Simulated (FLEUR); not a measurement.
## A series of single points on AlCo

System: AlCo (Pm-3m, 2 atoms in the cell).
Method: Kohn-Sham DFT of a periodic cell, WC, all-electron, spin-polarised (FLEUR MaX-R8.1 (later development tree)).

The 5 runs differ only in the geometry, by an even scaling of the cell at fixed fractional positions. The structure derives from a Materials Project entry.

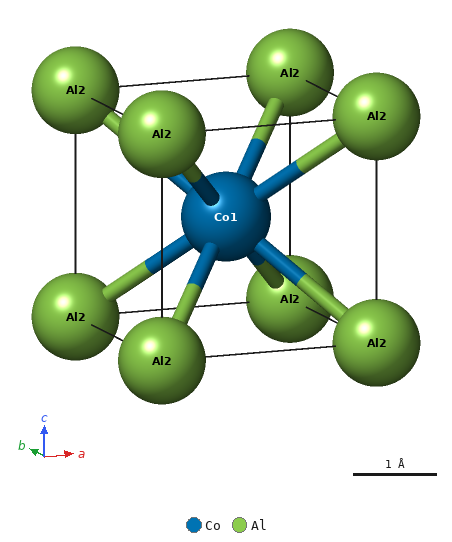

Figure 1. The structure of run 3 (ball-and-stick view of the cell of the calculation, seen slightly off an axis; atoms are numbered from 1 in the order of the input). An atom can appear more than once, as a periodic image.

### Input of run 3
```
<?xml version="1.0" encoding="UTF-8" standalone="no"?>
<fleurInput fleurInputVersion="0.39">
   <comment>
      AlCo                                                                                                
   </comment>
   <calculationSetup>
      <cutoffs Kmax="5.05" Gmax="15.7" GmaxXC="15.7" numbands="0"/>
      <scfLoop itmax="60" minDistance="0.00001" maxIterBroyd="15" imix="Anderson" alpha="0.05" precondParam="0.0" spinf="2.0" sdNocoIR="T"/>
      <coreElectrons ctail="T" frcor="F" kcrel="0" coretail_lmax="0"/>
      <xcFunctional name="wc" relativisticCorrections="F"/>
      <magnetism jspins="2"/>
      <soc l_soc="F" theta="0.0" phi="0.0" spav="F"/>
      <expertModes spex="0" secvar="F"/>
      <geometryOptimization l_f="F" forcealpha="1.0" forcemix="BFGS" epsdisp="0.00001" epsforce="0.00001"/>
      <ldaU l_linMix="F" mixParam="0.05" spinf="1.0"/>
   </calculationSetup>
   <cell>
      <bzIntegration valenceElectrons="28.0" mode="hist" fermiSmearingEnergy="0.00183747">
         <kPointListSelection listName="default-1"/>
         <!-- k-points included here -->
         <xi:include xmlns:xi="http://www.w3.org/2001/XInclude" href="kpts.xml"> </xi:include>
      </bzIntegration>
      <!-- symmetry operations included here -->
      <xi:include xmlns:xi="http://www.w3.org/2001/XInclude" href="sym.xml"> </xi:include>
      <bulkLattice scale="1.0000000000">
         <bravaisMatrix>
            <row-1>    5.3278999017180997     0.0000000000000000     0.0000000000000000</row-1>
            <row-2>    0.0000000000000000     5.3278999017180997     0.0000000000000000</row-2>
            <row-3>    0.0000000000000000     0.0000000000000000     5.3278999017180997</row-3>
         </bravaisMatrix>
      </bulkLattice>
   </cell>
   <atomSpecies>
      <species name="Cobalt (Co2.001" element="Co" atomicNumber="27">
         <mtSphere radius="2.2" gridPoints="751" logIncrement="0.016"/>
         <atomicCutoffs lmax="9" lnonsphr="9"/>
         <electronConfig flipSpins="F">
            <coreConfig>(1s1/2) (2s1/2) (2p1/2) (2p3/2)</coreConfig>
            <valenceConfig>(3s1/2) (3p1/2) (3p3/2) (4s1/2) (3d3/2) (3d5/2)</valenceConfig>
            <stateOccupation state="(3d3/2)" spinUp="1.5005" spinDown="1.2995"/>
            <stateOccupation state="(3d5/2)" spinUp="3.0" spinDown="1.2"/>
         </electronConfig>
         <energyParameters s="4" p="4" d="3" f="4"/>
         <lo type="SCLO" l="0" n="3" eDeriv="0"/>
         <lo type="SCLO" l="1" n="3" eDeriv="0"/>
         <lo type="SCLO" l="1" n="3" eDeriv="1"/>
         <lo type="SCLO" l="2" n="3" eDeriv="2"/>
         <lo type="SCLO" l="3" n="4" eDeriv="2"/>
      </species>
      <species name="Aluminum (Al)" element="Al" atomicNumber="13">
         <mtSphere radius="1.94" gridPoints="661" logIncrement="0.017"/>
         <atomicCutoffs lmax="8" lnonsphr="8"/>
         <electronConfig flipSpins="F">
            <coreConfig>(1s1/2)</coreConfig>
            <valenceConfig>(2s1/2) (2p1/2) (2p3/2) (3s1/2) (3p1/2) (3p3/2)</valenceConfig>
            <stateOccupation state="(3p1/2)" spinUp="0.166667" spinDown="0.166667"/>
            <stateOccupation state="(3p3/2)" spinUp="0.333333" spinDown="0.333333"/>
         </electronConfig>
         <energyParameters s="3" p="3" d="3" f="4"/>
         <lo type="SCLO" l="0" n="2" eDeriv="0"/>
         <lo type="SCLO" l="1" n="2" eDeriv="0"/>
         <lo type="SCLO" l="2" n="3" eDeriv="2"/>
         <lo type="SCLO" l="3" n="4" eDeriv="2"/>
      </species>
   </atomSpecies>
   <atomGroups>
      <atomGroup species="Cobalt (Co2.001">
         <relPos label="                   1">1.000/2.000 1.000/2.000 1.000/2.000</relPos>
         <force calculate="T" relaxXYZ="TTT"/>
      </atomGroup>
      <atomGroup species="Aluminum (Al)">
         <relPos label="                   2">.0000000000 .0000000000 .0000000000</relPos>
         <force calculate="T" relaxXYZ="TTT"/>
      </atomGroup>
   </atomGroups>
   <output dos="F" band="F" slice="F">
      <checks vchk="F" cdinf="F"/>
      <bandDOS minEnergy="-.5*Htr" maxEnergy="0.5*Htr" sigma="0.015" storeEVData="T"/>
      <vacuumDOS vacdos="F" integ="F" star="F" nstars="0" locx1="0.0" locy1="0.0" locx2="0.0" locy2="0.0" nstm="0" tworkf="0.0"/>
      <unfoldingBand unfoldBand="F" supercellX="1" supercellY="1" supercellZ="1"/>
      <plotting iplot="0" polar="F">
         <plot TwoD="T" vec1="  1.0  0.0  0.0" vec2="  0.0  1.0  0.0" vec3="  0.0  0.0  1.0" zero="  0.0  0.0  0.0" file="plot"/>
      </plotting>
      <chargeDensitySlicing numkpt="0" minEigenval="0.0" maxEigenval="0.0" nnne="0" pallst="F"/>
      <specialOutput eonly="F"/>
      <moessbauerParams electricFieldGradient="T" isomerShift="T" coreHyperfine="T" valenceHyperfine="T"/>
      <magneticCircularDichroism mcd="F" energyLo="-10.0" energyUp="0.0"/>
   </output>
  <!-- We include the file relax.xml here to enable relaxations (see documentation) -->
  <xi:include xmlns:xi="http://www.w3.org/2001/XInclude" href="relax.xml"> <xi:fallback/> </xi:include>
</fleurInput>
```

Command:
```bash
inpgen -f crystal.txt -profile fastHighL; fleur_MPI
```

Lattice vectors (Å) and fractional positions of run 3:
```
   2.819403    0.000000    0.000000
   0.000000    2.819403    0.000000
   0.000000    0.000000    2.819403
Co  0.500000  0.500000  0.500000
Al  0.000000  0.000000  0.000000
```

Run 2 has the same physical settings and fractional positions; its lattice vectors (Å) are:
```
   2.781298    0.000000    0.000000
   0.000000    2.781298    0.000000
   0.000000    0.000000    2.781298
```

### Results, with one run withheld

| run | volume per atom (Å³) | free energy per atom, from the lowest run given (meV) |
| --- | --- | --- |
| 1 | 10.533 | 32.40 |
| 2 | 10.758 | ? |
| 3 | 11.206 | 0.00 |
| 4 | 11.654 | 7.12 |
| 5 | 11.878 | 17.64 |

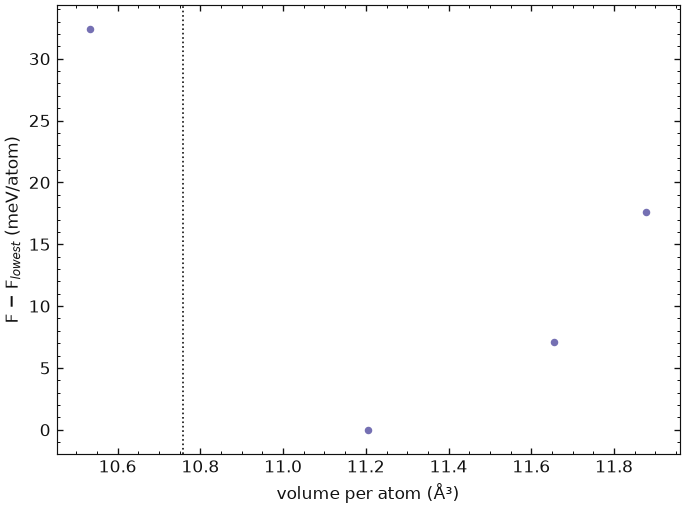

Figure 2. Free energy per atom of the runs given; the dotted line marks run 2.

Fit the runs given and predict run 2.

A quadratic polynomial in V^(−2/3) (the Birch–Murnaghan form), fitted to the 4 runs given, misses them by at most 0.02 meV per atom. With x = V^(−2/3) − 0.19861 Å⁻², it reads F = −0.19377 − 227.72 x + 3.8488e+05 x² (meV per atom). At run 2 it gives 15.02 meV per atom, and the run itself gives 15.03. The fit has its minimum at 11.273 Å³ per atom, where V d²F/dV² gives 192 GPa: the bulk modulus at this level, since symmetry fixes the shape and the positions.

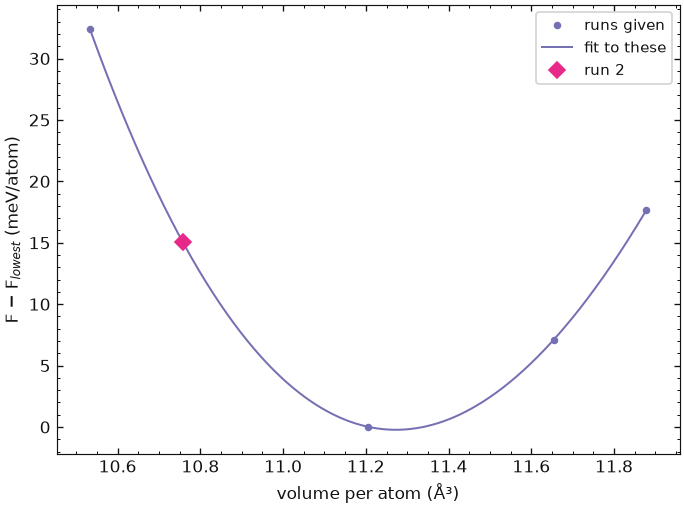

Figure 3. The fit and the withheld run.

### Output (run 2)
```
Welcome to FLEUR        (www.flapw.de)
      MaX-Release 8.1          (www.max-centre.eu)

 ========== k-point set info ==========
 Selected k-point list: default-1
 k-point list type: mesh
 9 x 9 x 9
 Number of k points: 35

 ------------Calculation Setup---------------------------
 Number of MPI-tasks      :            1
 Number of PE/node        :            1
 Number of OMP-threads    :            1
 Most efficient MPI parallelization for:
           1           5           7          35
 Additional eigenvalue parallelization possible
 Number of basis functions:          392
 Approximate size of matrices (H+S) per k-point:         0.002 GB
 --------------------------------------------------------

 Iteration:     1   Distance:      32.49349701 me/bohr^3

 Iteration:     2   Distance:      30.80861564 me/bohr^3

 Iteration:     3   Distance:      24.01215816 me/bohr^3

 Iteration:     4   Distance:       7.69696954 me/bohr^3

 Iteration:     5   Distance:       7.78338166 me/bohr^3

 Iteration:     6   Distance:       8.38884116 me/bohr^3

 Iteration:     7   Distance:       7.11238620 me/bohr^3

 Iteration:     8   Distance:       6.91737839 me/bohr^3

 Iteration:     9   Distance:       2.74410507 me/bohr^3

 Iteration:    10   Distance:       2.20443944 me/bohr^3

 Iteration:    11   Distance:       0.82197818 me/bohr^3

 Iteration:    12   Distance:       0.78390501 me/bohr^3

 Iteration:    13   Distance:       0.40240622 me/bohr^3

 Iteration:    14   Distance:       0.49503470 me/bohr^3

 Iteration:    15   Distance:       0.38119920 me/bohr^3

 Iteration:    16   Distance:       0.37261827 me/bohr^3

 Iteration:    17   Distance:       0.06704291 me/bohr^3

 Iteration:    18   Distance:       0.03165094 me/bohr^3

 Iteration:    19   Distance:       0.05554991 me/bohr^3

 Iteration:    20   Distance:       0.01710430 me/bohr^3

 Iteration:    21   Distance:       0.00439877 me/bohr^3

 Iteration:    22   Distance:       0.02951260 me/bohr^3

 Iteration:    23   Distance:       0.00631277 me/bohr^3

 Iteration:    24   Distance:       0.00134506 me/bohr^3

 Iteration:    25   Distance:       0.00175275 me/bohr^3

 Iteration:    26   Distance:       0.00011623 me/bohr^3

 Iteration:    27   Distance:       0.00004676 me/bohr^3

 Iteration:    28   Distance:       0.00001674 me/bohr^3

 Iteration:    29   Distance:       0.00000194 me/bohr^3

 ********************************************************************
 Run finished successfully
 Stop message:
   all done
 ********************************************************************
```

Time and hardware: 5 timed runs behind this (WC equation of state; inputs of 2 atoms) took 88 s to 2 min of wall time each (median 1.7 min), on one thread of Arm Neoverse V1. The hosts were shared with other jobs.
